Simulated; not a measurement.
Rb₂FeCuF₆. A set of calculations on one system.

Space group Fm-3m; not relaxed (largest force 0.5 eV/Å); spin-polarised. Net moment 5.0 μB in the 10-atom cell of the calculation; other magnetic orders weren't tried. Effective Hubbard U: 5.3 eV on Fe d and 4.0 eV on Cu d. The cell comes from a database of computed structures, not from a measurement.

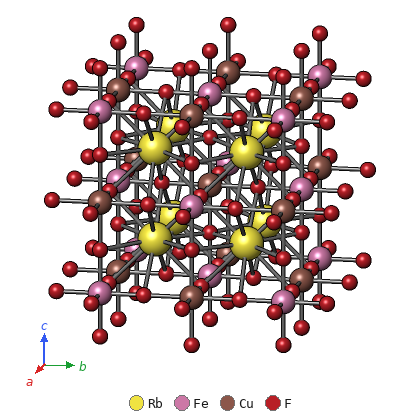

The conventional cell.

Input

```
crystal:
  lattice:
    - [0.0, 4.2257119434, 4.2257119434]
    - [4.2257119434, 0.0, 4.2257119434]
    - [4.2257119434, 4.2257119434, 0.0]
  atoms:
    - { symbol: Rb, position: [0.25, 0.25, 0.25] }
    - { symbol: Rb, position: [0.75, 0.75, 0.75] }
    - { symbol: Fe, position: [0.0, 0.0, 0.0], spin: 4.0 }
    - { symbol: Cu, position: [0.5, 0.5, 0.5] }
    - { symbol: F, position: [0.238147, 0.238147, 0.761853] }
    - { symbol: F, position: [0.238147, 0.761853, 0.761853] }
    - { symbol: F, position: [0.761853, 0.761853, 0.238147] }
    - { symbol: F, position: [0.238147, 0.761853, 0.238147] }
    - { symbol: F, position: [0.761853, 0.238147, 0.761853] }
    - { symbol: F, position: [0.761853, 0.238147, 0.238147] }
magnetization:
  spin_polarized: true
basis:
  ecutwfc: 420
  fft_grid_basis: typed
kpoints:
  mp_grid: { grid: [6, 6, 6] }
hamiltonian:
  xc: pbe
  hubbard:
    sites:
      - { species: Fe, l: d, u_eff: 5.3 }
      - { species: Cu, l: d, u_eff: 4.0 }
  pseudopotentials: { kind: paw }
scf:
  occupations: { method: gaussian, width: 0.05 }
output:
  forces: true
  stress: true
  eigenvalues: true
  bader: true
  write_density: true
  volumetric_format: npy
  populations: true
  elf: true
```

Run with:

```sh
dft run input.yaml --threads 2 --pin off --max-ram 4096MiB --backend cpu --events-out ev --progress --plain --runs-dir out
```

The picture shows the conventional cell (a = 8.45 Å, b = 8.45 Å, c = 8.45 Å, α = 90.00°, β = 90.00°, γ = 90.00°).

The calculation used an electronic-structure code, DFT PBE+U, scalar-relativistic, plane waves, PAW.

Core electrons are frozen (PAW), so the maps are meaningful between the atoms, not at the nuclei.

### 1. Bonding charge

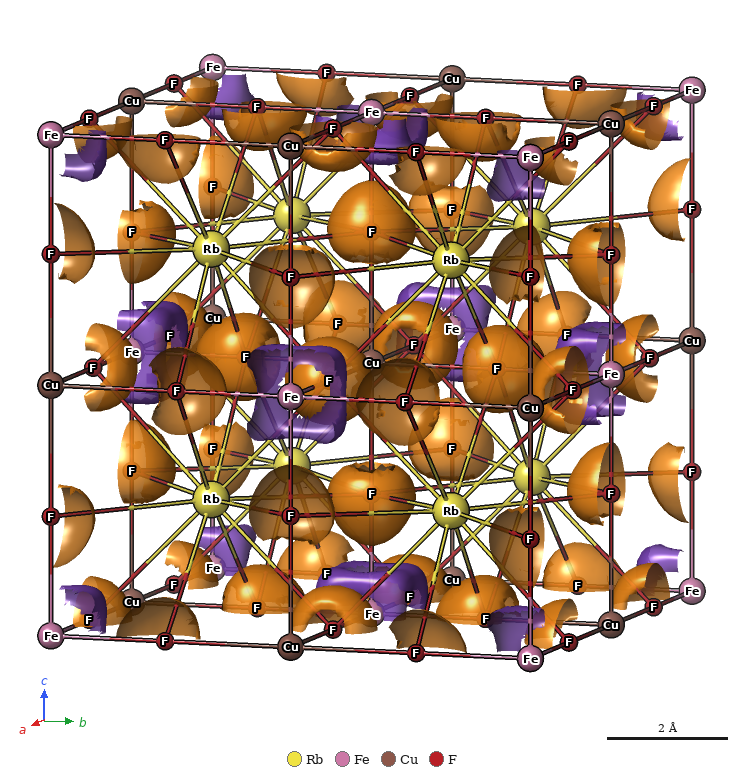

Density of the crystal less the sum of free-atom densities: orange surfaces at +0.08 and purple ones at −0.08 e/Å³, in the conventional cell seen slightly off an axis (the regions close to the nuclei are left out). Cores are masked to 1.0 Å (Rb), 0.9 Å (Fe), 0.9 Å (Cu) and 0.6 Å (F).

Question: Describe the bonding charge.

Answer: F–Fe (2.01 Å): Δρ is +0.03 e/Å³ at the midpoint (close to a masked core, so read it with care). Cu–F (2.21 Å): Δρ is −0.009 e/Å³ at the midpoint, so little or no bond charge builds up halfway. F–Rb (2.99 Å): Δρ is −0.009 e/Å³ at the midpoint, so little or no bond charge builds up halfway. Over the whole cell, outside the masked cores, the largest gain, 0.15 e/Å³, lies 0.7 Å from a fluorine nucleus and 1.3 Å from an iron one, and the largest loss lies at the edge of the masked core of Fe. In all about 0.20 e an atom is rearranged against the free atoms. Bader charges: Rb +0.89, Fe +1.99, Cu +0.88 and F −0.78 e.

### 2. One group of states

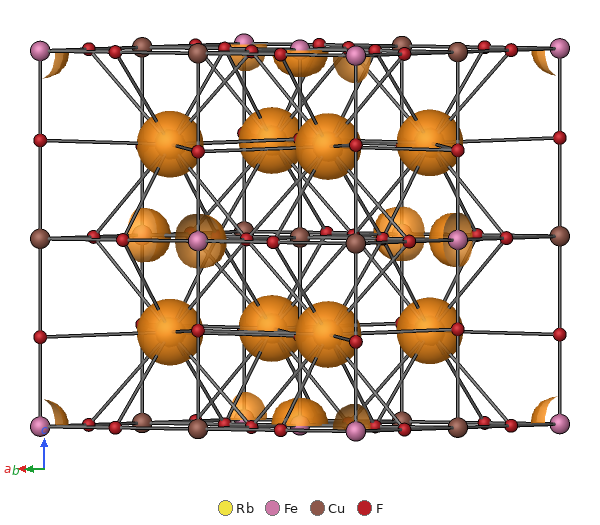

Density of the Kohn–Sham states from −9.8 to −8.5 eV about the valence-band maximum (a separate group of bands), scaled to one electron a cell: orange surface at 0.06 1/Å³, in the conventional cell seen at an oblique angle.

Question: Which atoms and orbitals make up these states?

Answer: Projected on a minimal set of atomic orbitals (Löwdin), they are Rb 4p (70 %) and Fe 3d (25 %). In space (atomic cells sized by Bader volumes) the density divides as Rb about 65 %, Fe about 25 %, F about 10 % and Cu little. It nearly vanishes midway along the shortest Cu–F contact. The group holds 17 electrons when full, in the cell of the calculation (10 atoms). Its net spin polarisation is +29 % (up less down). Little of the density lies between the atoms' surroundings.

### 3. Change of volume

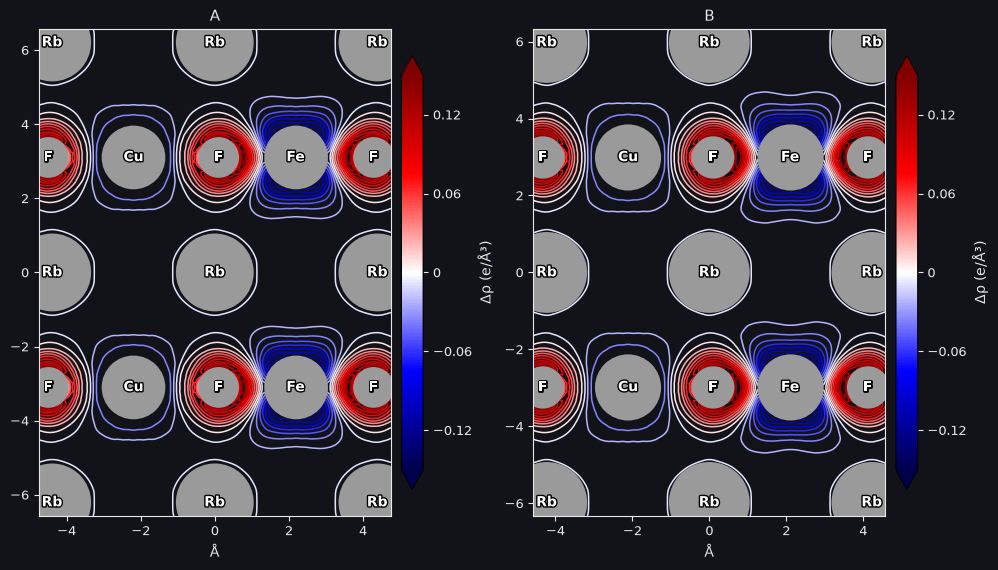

Rb₂FeCuF₆: deformation density on the (101) plane of the conventional cell at two volumes, with the same fractional coordinates and one colour scale. Grey discs cover the cores.

Question: Which panel is the larger cell, by how much, and what changes?

Answer: A is the larger cell: A has 112 % of the volume of B.
From B to A, Cu–F goes from 2.21 to 2.30 Å, and Δρ at its midpoint stays at −0.009 e/Å³.
From B to A, F–Rb goes from 2.99 to 3.10 Å, and Δρ at its midpoint stays at −0.009 e/Å³.
The pressure is 0.7 GPa in B and −5.3 GPa in A.
Bader charges in B: Rb +0.89, Fe +1.99, Cu +0.88 and F −0.78 e; in A: Rb +0.90, Fe +1.98, Cu +0.88 and F −0.78 e.
The rearranged charge is 0.20 e an atom in B and 0.21 e in A.
The net moment is 5.00 μB a cell in B and 5.00 μB in A.
The scaled cell isn't relaxed: forces reach 0.9 eV/Å.

### 4. Holes and electrons

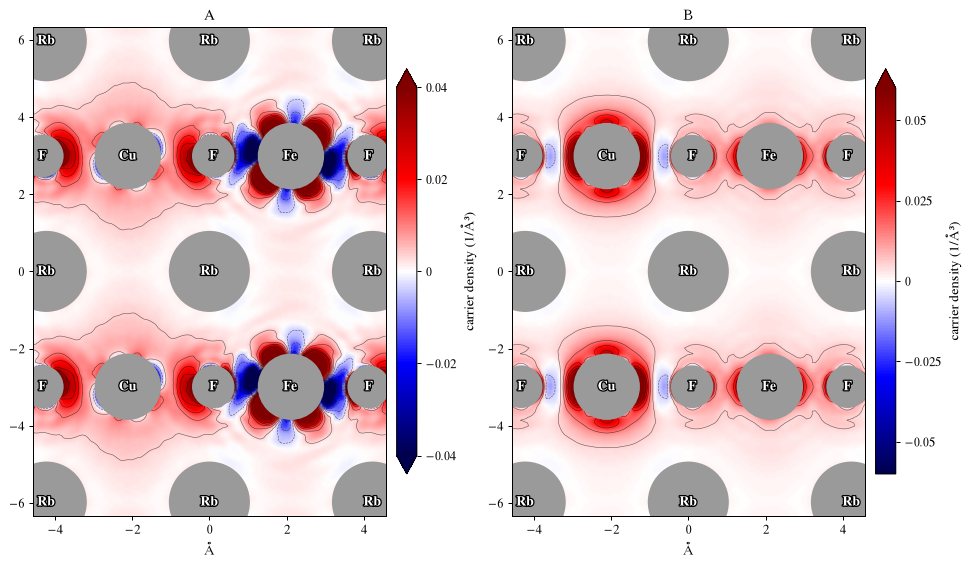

Rb₂FeCuF₆, doped once with holes and once with electrons (0.25 e in the calculation's cell of 10 atoms, uniform background, atoms fixed). Each panel shows the carrier's density (positive where it sits) on the (101) plane of the conventional cell; grey discs cover the cores. Cores are masked to 1.0 Å (Rb), 0.9 Å (Fe), 0.9 Å (Cu) and 0.6 Å (F).

Question: Tell the hole from the electron.

Answer: A is the electron: outside the cores it is densest at the edge of the masked core of Fe; it divides as F about 50 %, Fe about 35 %, Rb about 10 % and Cu little. B is the hole: outside the cores it is densest at the edge of the masked core of Cu; it divides as F about 40 %, Cu about 35 %, Fe about 15 % and Rb about 10 %. Shares are sums over atomic cells sized by the Bader volumes, which fill 30 % (Rb), under 10 % (Fe), 10 % (Cu) and 55 % (F) of the cell, so only an excess over these marks a preference; they are shares of the net change, screening included, and the band-edge orbitals themselves can be more concentrated.

### 5. Putting it together

The hole favours Cu (35 % of it on 10 % of the volume), in line with the top of the valence band, which is mainly Cu 3d. The electron favours Fe (35 % of it on under 10 % of the volume), in line with the bottom of the conduction band, which is mainly Fe 3d. A carrier enters the states at the band edge, and screening then spreads part of it over the cell. The two pressures give a mean stiffness −ΔP/Δln V of about 52 GPa over this range, with the atoms held at their fractional positions.

Run times: 87 s (base cell), 20 s (state densities), 88 s (scaled cell), 21 min (electron) and 8.3 min (hole), on 2 threads of Arm Neoverse N1, with other jobs on the host.
